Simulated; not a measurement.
# A breaking trace: apex to apex contact, between Ag (111) faces with pyramids, part 2 of 7

Aim: conductance and force as the electrodes are drawn apart.

The experiment to be reproduced. At 4.2 K the conductance histogram of silver contacts is dominated by one sharp peak at 1 G0 (Thijssen et al., Phys. Rev. Lett. (2006), arXiv:cond-mat/0509376).

DFT PBE, plane waves, PAW; relaxation of a junction, electrodes held but for their tips (the session's first sound run).

So far. Step 2 (Relaxing the junction, displacement 0 Å): The largest force component on a free atom ends at 0.020 eV/Å, under the limit of 0.05. The apex atoms end 2.75 Å apart.

**3. Transmission between the leads, displacement 0 Å**

This step: DFT PBE, plane waves, PAW; transmission of a junction between electrodes.

The cell is now read as a scatterer between two semi-infinite leads, named by two sites one period apart. The scattering states in its self-consistent potential are matched to the leads' states at each energy. A mesh across the current samples the surface zone of the faces.

The input, input.yaml:

```yaml
crystal:
  lattice:
    - [8.8034794258, 0.0, 0.0]
    - [4.4017397129, 7.6240368244, 0.0]
    - [0.0, 0.0, 23.8696358756]
  atoms:
    - { symbol: Ag, position: [0.722222222, 0.722222222, 0.0] }
    - { symbol: Ag, position: [0.722222222, 0.055555556, 0.0] }
    - { symbol: Ag, position: [0.722222222, 0.388888889, 0.0] }
    - { symbol: Ag, position: [0.055555556, 0.722222222, 0.0] }
    - { symbol: Ag, position: [0.0555555557, 0.0555555557, 0.0] }
    - { symbol: Ag, position: [0.0555555557, 0.3888888887, 0.0] }
    - { symbol: Ag, position: [0.388888889, 0.722222222, 0.0] }
    - { symbol: Ag, position: [0.3888888887, 0.0555555557, 0.0] }
    - { symbol: Ag, position: [0.388888889, 0.388888889, 0.0] }
    - { symbol: Ag, position: [0.8333333333, 0.8333333333, 0.100378725] }
    - { symbol: Ag, position: [0.833333333, 0.166666667, 0.100378725] }
    - { symbol: Ag, position: [0.833333333, 0.5, 0.100378725] }
    - { symbol: Ag, position: [0.166666667, 0.833333333, 0.100378725] }
    - { symbol: Ag, position: [0.1666666667, 0.1666666667, 0.100378725] }
    - { symbol: Ag, position: [0.166666667, 0.5, 0.100378725] }
    - { symbol: Ag, position: [0.5, 0.833333333, 0.100378725] }
    - { symbol: Ag, position: [0.5, 0.166666667, 0.100378725] }
    - { symbol: Ag, position: [0.5, 0.5, 0.100378725] }
    - { symbol: Ag, position: [0.9444444443, 0.9444444443, 0.20075745] }
    - { symbol: Ag, position: [0.944444444, 0.277777778, 0.20075745] }
    - { symbol: Ag, position: [0.9444444443, 0.6111111113, 0.20075745] }
    - { symbol: Ag, position: [0.277777778, 0.944444444, 0.20075745] }
    - { symbol: Ag, position: [0.277777778, 0.277777778, 0.20075745] }
    - { symbol: Ag, position: [0.277777778, 0.611111111, 0.20075745] }
    - { symbol: Ag, position: [0.6111111113, 0.9444444443, 0.20075745] }
    - { symbol: Ag, position: [0.611111111, 0.277777778, 0.20075745] }
    - { symbol: Ag, position: [0.611111111, 0.611111111, 0.20075745] }
    - { symbol: Ag, position: [0.3910719121, 0.3910719121, 0.2963105322] }
    - { symbol: Ag, position: [0.7178561757, 0.3910719121, 0.2963105322] }
    - { symbol: Ag, position: [0.3910719121, 0.7178561757, 0.2963105322] }
    - { symbol: Ag, position: [0.5, 0.5, 0.3922412909] }
    - { symbol: Ag, position: [0.5, 0.5, 0.5073799841] }
    - { symbol: Ag, position: [0.6089280879, 0.6089280879, 0.6033107428] }
    - { symbol: Ag, position: [0.2821438243, 0.6089280879, 0.6033107428] }
    - { symbol: Ag, position: [0.6089280879, 0.2821438243, 0.6033107428] }
    - { symbol: Ag, position: [0.388888889, 0.388888889, 0.698863825] }
    - { symbol: Ag, position: [0.388888889, 0.722222222, 0.698863825] }
    - { symbol: Ag, position: [0.3888888887, 0.0555555557, 0.698863825] }
    - { symbol: Ag, position: [0.722222222, 0.388888889, 0.698863825] }
    - { symbol: Ag, position: [0.722222222, 0.722222222, 0.698863825] }
    - { symbol: Ag, position: [0.722222222, 0.055555556, 0.698863825] }
    - { symbol: Ag, position: [0.0555555557, 0.3888888887, 0.698863825] }
    - { symbol: Ag, position: [0.055555556, 0.722222222, 0.698863825] }
    - { symbol: Ag, position: [0.0555555557, 0.0555555557, 0.698863825] }
    - { symbol: Ag, position: [0.5, 0.5, 0.79924255] }
    - { symbol: Ag, position: [0.5, 0.833333333, 0.79924255] }
    - { symbol: Ag, position: [0.5, 0.166666667, 0.79924255] }
    - { symbol: Ag, position: [0.833333333, 0.5, 0.79924255] }
    - { symbol: Ag, position: [0.8333333333, 0.8333333333, 0.79924255] }
    - { symbol: Ag, position: [0.833333333, 0.166666667, 0.79924255] }
    - { symbol: Ag, position: [0.166666667, 0.5, 0.79924255] }
    - { symbol: Ag, position: [0.166666667, 0.833333333, 0.79924255] }
    - { symbol: Ag, position: [0.1666666667, 0.1666666667, 0.79924255] }
    - { symbol: Ag, position: [0.611111111, 0.611111111, 0.899621275] }
    - { symbol: Ag, position: [0.6111111113, 0.9444444443, 0.899621275] }
    - { symbol: Ag, position: [0.611111111, 0.277777778, 0.899621275] }
    - { symbol: Ag, position: [0.9444444443, 0.6111111113, 0.899621275] }
    - { symbol: Ag, position: [0.9444444443, 0.9444444443, 0.899621275] }
    - { symbol: Ag, position: [0.944444444, 0.277777778, 0.899621275] }
    - { symbol: Ag, position: [0.277777778, 0.611111111, 0.899621275] }
    - { symbol: Ag, position: [0.277777778, 0.944444444, 0.899621275] }
    - { symbol: Ag, position: [0.277777778, 0.277777778, 0.899621275] }
kpoints:
  mp_grid: { grid: [4, 4, 1] }
scf:
  occupations: { method: fermi_dirac, width: 0.1 }
hamiltonian:
  xc: pbe
output:
  transmission:
    leads: [[53, 0]]
    e_range: [-0.42, 0.42]
    de: 0.035
    kmesh: [4, 4]
  write_potential: true
  write_density: true
  volumetric_format: npy
```

Run with:

```sh
$ dft run input.yaml --threads 16 --pin off --max-ram 61440MiB --backend cuda --events-out ev --progress --plain --runs-dir out --max-vram 78GiB
```

Numbers of over 12 decimals in the logs are rounded to 6 here.

Log:

```text
[...]
Crystal: 62 atoms, lattice volume = 1602.083 Å³
Basis set: ecut = 420 eV, 31417 PW (Γ)
Bands: 707, of which v1, the nominal top of the filled ones, is band 589 counted from 1 (588 counted from 0)
Symmetry: 12 space group operations
[...]
k-points: 4 of 16
[...]
SCF iter   1: F=—  HF=-470604.874958 eV  |F-HF|=—  |Δ(HF+E_count)|=         —  Δρ=1.52e-3  dr2=2.09e-1  ethr=1.77e-3  ⟨swp⟩=5.0  Hψ=9457  notcnv=0  defer=330
[...]
SCF iter   8: F=-470604.886820 eV  HF=-470604.886820 eV  |F-HF|=1.86e-8  |Δ(HF+E_count)|=   1.75e-7  Δρ=1.66e-6  dr2=4.79e-8  ethr=8.49e-12  ⟨swp⟩=12.2  Hψ=13836  notcnv=0
SCF 1 converged in 8 iterations: F = -470604.886820 eV  dr2 = 4.79e-8
[...]
transmission: 17 of 120 steps passed
transmission: 26 of 120 steps passed
[...]
transmission: 120 of 120 steps passed
[...]
SCF converged after 8 iterations
[...]
--- Transmission ---
  basis      : 583 plane waves across, 30 finite elements along
  points     : 4, standing for a mesh of 4 x 4
  on the GPU : 4 of these points
  filling    : by the input's occupations and mesh, since the crystals that have channels conduct as metals do. If one of these is a semiconductor, that mesh has misplaced its level
  energies   : 25 from -0.420000 to 0.420000 eV about the Fermi level, 0.035000 eV apart; the leads are filled to 0.000000 eV, and channels, transmission and decay are at 0.000000 eV
  crystal 0  : Ag9, at the sites [53, 0], period 2.3960 Å, over 14.38 Å; its Hamiltonian steps by up to 24.1 meV
    offset         : up to 0.0000 Å between an atom of the period and one for which it stands
    filled         : 9.4 meV over the level at which it is neutral
    channels       : 7.687500e0 a spin
    conductance    : 8.8309e14 S/m² at 300 K; may be off by some 0.3 % by where its bands' edges are placed, 12.0 % from the k-mesh, 0.1 % from the distance to neutral
  junction   : crystal 0 to crystal 0, -0.50 to 20.97 Å
    transmission   : 9.615912e-1 a spin
    conductance    : 1.1137e14 S/m² at 300 K (1.0086e14 on every other point, 1.1104e14 on every other energy)
    error estimate : 0.3 % from the energy spacing and 7.7 % from band edges of the leads and from resonances (wavevectors taken as independent; lower de), 19.2 % from the k-mesh, 2.9 % from the steps of its leads' Hamiltonians or their offsets (lay more layers), 0.3 % from the distance to neutral
    resistance     : 7.8473e-3 Ω µm² beyond half of each lead's own
```

Elapsed: 46 s, on 1 × NVIDIA GB200 with 16 threads of Arm Neoverse V2, shared host; peak memory 6.2 GiB; 5.3 min of CPU time.

In the SCF lines HF is the Harris–Foulkes energy and dr2 the Hartree energy of the density residual, in eV; the loop may stop once dr2 is under the threshold and the program's other checks hold. Hψ counts applications of the Hamiltonian.

This step gave:

| Quantity | Value |
| --- | --- |
| energy at zero smearing | -470604.5395 eV |
| transmission at the energy nearest the Fermi level, one spin | 0.9616 |
| step of the lead's Hamiltonian | 24.1 meV |
| conductance of the junction | 0.9647 G₀ |
| conductance of the bulk lead, a 3×3 cell, mean over the mesh | 7.650 G₀ |
| channels of the bulk lead, one spin, mean over the mesh | 7.688 |

Table of transmission, one spin by energy, zero at the Fermi level:

```tsv
energy (eV)	transmission, one spin
-0.420	0.955
-0.350	0.963
-0.280	0.945
-0.210	0.934
-0.175	0.937
-0.105	0.951
-0.070	0.995
-0.035	0.981
0.000	0.962
0.035	0.953
0.105	0.944
0.175	0.906
0.210	0.911
0.280	0.953
0.350	0.87
0.420	0.821
```

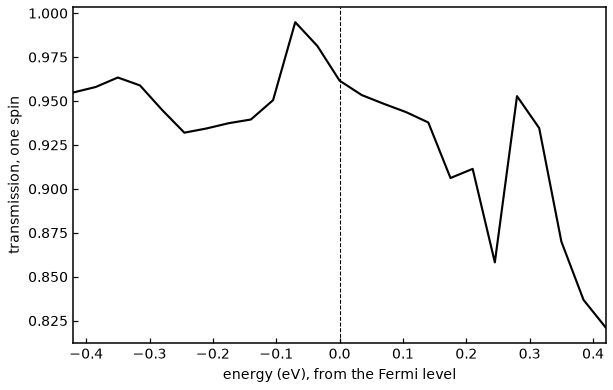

Transmission, one spin against energy.

Open channels of the lead, one spin against energy, zero at the Fermi level:

```tsv
energy (eV)	open channels of the lead, one spin
-0.420	6.81
-0.385	6.81
-0.315	7.56
-0.280	7.56
-0.210	7.69
-0.175	7.69
-0.140	7.69
-0.070	7.69
-0.035	7.69
0.000	7.69
0.035	7.69
0.070	7.69
0.140	7.69
0.175	6.94
0.210	7.69
0.280	7.31
0.315	7.31
0.385	7.31
0.420	7.31
```

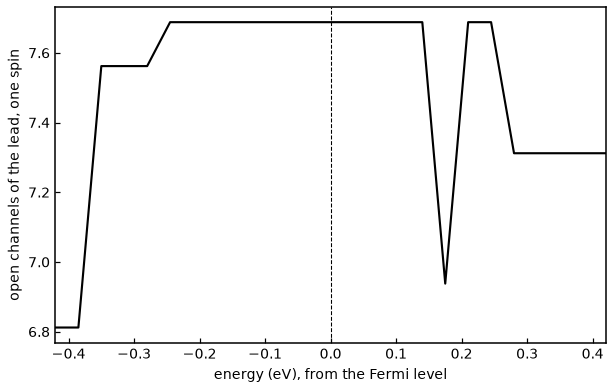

Open channels of the lead, one spin, plotted against energy.

The planar mean of the electrostatic potential energy, less the Fermi level oscillates, so the rows of the table below give means over windows of 2.39 Å about each position, cut where the curve ends. Its maxima inside the range that stand out by 2 % of the span (Å: eV): 1.3: 0.731, 3.7: 0.769, 6.1: 2.01, 8.5: 3.40, 10.6: 4.14, 13.1: 3.44, 15.5: 1.78, 17.9: 1.07, 20.3: 1.10, 22.7: 1.10. Its minima: 2.4: -12.1, 4.8: -12.0, 7.0: -1.10, 9.4: 2.52, 12.1: 2.52, 14.5: -1.10, 16.7: -12.0, 19.1: -12.0, 21.5: -12.0.

The planar mean of the electrostatic potential energy, less the Fermi level by z; means over each step:

```tsv
z (Å)	planar mean of the electrostatic potential energy, less the Fermi level (eV)
1.20	-5.51
3.58	-5.51
5.97	-2.55
8.36	2.13
10.75	3.52
13.14	2.07
15.53	-2.72
17.92	-5.51
20.31	-5.51
22.70	-5.00
```

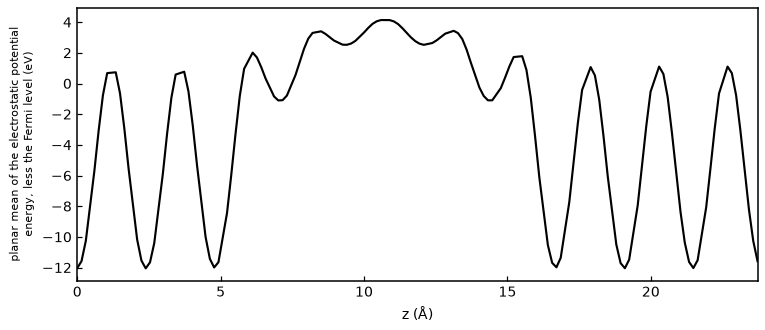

Planar mean of the electrostatic potential energy, less the Fermi level, plotted against z.

By hand: the program gives 1.1137 × 10^14 S/m² over the cell's cross-section of 67.12 Å² = 6.712 × 10^-19 m², so one cell conducts 7.475 × 10^-5 S. Divided by G0 = 2e²/h = 7.748 × 10^-5 S this is 0.965 G0, a resistance of 13.4 kΩ.

The conductance is 0.965 G₀. The lead's Hamiltonian steps by 24.1 meV, which the program lets pass, though it counts in the error estimate. The largest term of the program's error estimate is 19 %, from the k-mesh.

**4. Relaxation of the scattering region, displacement 0.3 Å**

This step: DFT PBE, plane waves, PAW; relaxation of a junction, electrodes held but for their tips.

The electrodes are moved to a displacement of 0.3 Å, starting from the last relaxed geometry, with the added length put in thirds behind each tip atom and into one gap between the tips; the free atoms then relax.

The cell differs from the one that the last finished run ended in (c 23.870 → 24.170 Å).

The input, input.yaml:

```yaml
crystal:
  lattice:
    - [8.8034794258, 0.0, 0.0]
    - [4.4017397129, 7.6240368244, 0.0]
    - [0.0, 0.0, 24.1696358756]
  atoms:
    - { symbol: Ag, position: [0.722222222, 0.722222222, 0.0] }
    - { symbol: Ag, position: [0.722222222, 0.055555556, 0.0] }
    - { symbol: Ag, position: [0.722222222, 0.388888889, 0.0] }
    - { symbol: Ag, position: [0.055555556, 0.722222222, 0.0] }
    - { symbol: Ag, position: [0.055555556, 0.055555556, 0.0] }
    - { symbol: Ag, position: [0.055555556, 0.388888889, 0.0] }
    - { symbol: Ag, position: [0.388888889, 0.722222222, 0.0] }
    - { symbol: Ag, position: [0.388888889, 0.055555556, 0.0] }
    - { symbol: Ag, position: [0.388888889, 0.388888889, 0.0] }
    - { symbol: Ag, position: [0.833333333, 0.833333333, 0.099132797] }
    - { symbol: Ag, position: [0.833333333, 0.166666667, 0.099132797] }
    - { symbol: Ag, position: [0.833333333, 0.5, 0.099132797] }
    - { symbol: Ag, position: [0.166666667, 0.833333333, 0.099132797] }
    - { symbol: Ag, position: [0.166666667, 0.166666667, 0.099132797] }
    - { symbol: Ag, position: [0.166666667, 0.5, 0.099132797] }
    - { symbol: Ag, position: [0.5, 0.833333333, 0.099132797] }
    - { symbol: Ag, position: [0.5, 0.166666667, 0.099132797] }
    - { symbol: Ag, position: [0.5, 0.5, 0.099132797] }
    - { symbol: Ag, position: [0.944444444, 0.944444444, 0.198265595] }
    - { symbol: Ag, position: [0.944444444, 0.277777778, 0.198265595] }
    - { symbol: Ag, position: [0.944444444, 0.611111111, 0.198265595] }
    - { symbol: Ag, position: [0.277777778, 0.944444444, 0.198265595] }
    - { symbol: Ag, position: [0.277777778, 0.277777778, 0.198265595] }
    - { symbol: Ag, position: [0.277777778, 0.611111111, 0.198265595] }
    - { symbol: Ag, position: [0.611111111, 0.944444444, 0.198265595] }
    - { symbol: Ag, position: [0.611111111, 0.277777778, 0.198265595] }
    - { symbol: Ag, position: [0.611111111, 0.611111111, 0.198265595] }
    - { symbol: Ag, position: [0.391071912, 0.391071912, 0.292632646] }
    - { symbol: Ag, position: [0.717856176, 0.391071912, 0.292632646] }
    - { symbol: Ag, position: [0.391071912, 0.717856176, 0.292632646] }
    - { symbol: Ag, position: [0.5, 0.5, 0.39151011] }
    - { symbol: Ag, position: [0.5, 0.5, 0.509357093] }
    - { symbol: Ag, position: [0.608928088, 0.608928088, 0.608234556] }
    - { symbol: Ag, position: [0.282143824, 0.608928088, 0.608234556] }
    - { symbol: Ag, position: [0.608928088, 0.282143824, 0.608234556] }
    - { symbol: Ag, position: [0.388888889, 0.388888889, 0.702601608] }
    - { symbol: Ag, position: [0.388888889, 0.722222222, 0.702601608] }
    - { symbol: Ag, position: [0.388888889, 0.055555556, 0.702601608] }
    - { symbol: Ag, position: [0.722222222, 0.388888889, 0.702601608] }
    - { symbol: Ag, position: [0.722222222, 0.722222222, 0.702601608] }
    - { symbol: Ag, position: [0.722222222, 0.055555556, 0.702601608] }
    - { symbol: Ag, position: [0.055555556, 0.388888889, 0.702601608] }
    - { symbol: Ag, position: [0.055555556, 0.722222222, 0.702601608] }
    - { symbol: Ag, position: [0.055555556, 0.055555556, 0.702601608] }
    - { symbol: Ag, position: [0.5, 0.5, 0.801734405] }
    - { symbol: Ag, position: [0.5, 0.833333333, 0.801734405] }
    - { symbol: Ag, position: [0.5, 0.166666667, 0.801734405] }
    - { symbol: Ag, position: [0.833333333, 0.5, 0.801734405] }
    - { symbol: Ag, position: [0.833333333, 0.833333333, 0.801734405] }
    - { symbol: Ag, position: [0.833333333, 0.166666667, 0.801734405] }
    - { symbol: Ag, position: [0.166666667, 0.5, 0.801734405] }
    - { symbol: Ag, position: [0.166666667, 0.833333333, 0.801734405] }
    - { symbol: Ag, position: [0.166666667, 0.166666667, 0.801734405] }
    - { symbol: Ag, position: [0.611111111, 0.611111111, 0.900867203] }
    - { symbol: Ag, position: [0.611111111, 0.944444444, 0.900867203] }
    - { symbol: Ag, position: [0.611111111, 0.277777778, 0.900867203] }
    - { symbol: Ag, position: [0.944444444, 0.611111111, 0.900867203] }
    - { symbol: Ag, position: [0.944444444, 0.944444444, 0.900867203] }
    - { symbol: Ag, position: [0.944444444, 0.277777778, 0.900867203] }
    - { symbol: Ag, position: [0.277777778, 0.611111111, 0.900867203] }
    - { symbol: Ag, position: [0.277777778, 0.944444444, 0.900867203] }
    - { symbol: Ag, position: [0.277777778, 0.277777778, 0.900867203] }
kpoints:
  mp_grid: { grid: [2, 2, 1] }
scf:
  occupations: { method: fermi_dirac, width: 0.1 }
hamiltonian:
  xc: pbe
relax:
  constraints:
    - { sites: [0, 1, 2, 3, 4, 5, 6, 7, 8, 9, 10, 11, 12, 13, 14, 15, 16, 17, 18, 19, 20, 21, 22, 23, 24, 25, 26, 35, 36, 37, 38, 39, 40, 41, 42, 43, 44, 45, 46, 47, 48, 49, 50, 51, 52, 53, 54, 55, 56, 57, 58, 59, 60, 61] }
  f_tol: 0.05
  max_steps: 45
```

Log:

```text
[...]
Crystal: 62 atoms, lattice volume = 1622.219 Å³
Basis set: ecut = 420 eV, 31659 PW (Γ), exchange–correlation on 120×120×324 points (8 copies of the dense FFT grid, shifted against one another)
Bands: 707, of which v1, the nominal top of the filled ones, is band 589 counted from 1 (588 counted from 0)
Symmetry: 12 space group operations
[...]
k-points: 2 of 4
[...]
- { symbol: Ag, position: [0.388888889, 0.722222222, -1.9354838363736957e-10] }
    - { symbol: Ag, position: [0.388889, 0.055556, -1.9354838363736957e-10] }
    - { symbol: Ag, position: [0.388889, 0.388888889, -1.9354838363736957e-10] }
    - { symbol: Ag, position: [0.833333, 0.833333, 0.099133] }
[...]
- { symbol: Ag, position: [0.944444, 0.277777778, 0.900867] }
    - { symbol: Ag, position: [0.277778, 0.611111111, 0.900867] }
    - { symbol: Ag, position: [0.277777778, 0.944444444, 0.900867] }
    - { symbol: Ag, position: [0.277778, 0.277777778, 0.900867] }
[key lines of the parts left out:]
SCF converged after 7 iterations
```

It took 2.5 s on 1 × NVIDIA GB200 with 16 threads; peak memory 1.6 GiB; 5.5 s of CPU time.

Relaxation path:

```tsv
step	energy less that of the first step (eV)	largest force component (eV/Å)
1	0.0000	0.0950
2	-0.0092	0.0245
```

The run keeps the 12 symmetry operations that it works with, so distortions that break them were not tested.

The atoms that moved most (Å):

```tsv
atom	dx	dy	dz	length
Ag30	0.000	-0.016	0.018	0.024
Ag28	0.014	0.008	0.018	0.024
Ag29	-0.014	0.008	0.018	0.024
Ag33	-0.014	-0.008	-0.018	0.024
Ag35	0.000	0.016	-0.018	0.024
Ag34	0.014	-0.008	-0.018	0.024
```

By hand: the energy changes by +0.1115 eV over 0.30 Å, a mean force of 0.372 eV/Å × 1.602 = 0.60 nN, on the relaxations' thin mesh.

The largest force component on a free atom ends at 0.024 eV/Å, under the limit of 0.05. The apex atoms end 2.85 Å apart.

[end of part 2 of 7]

[Logs are printed without paths, hosts, clocks, repeated set-up lines and the standing remarks that a program may print on its own settings, such as how far it seeks lower states.]

[Hosts, paths, dates, database ids (printed as entryN), source tags and the programs' standing remarks are cut or masked in the printed files.]
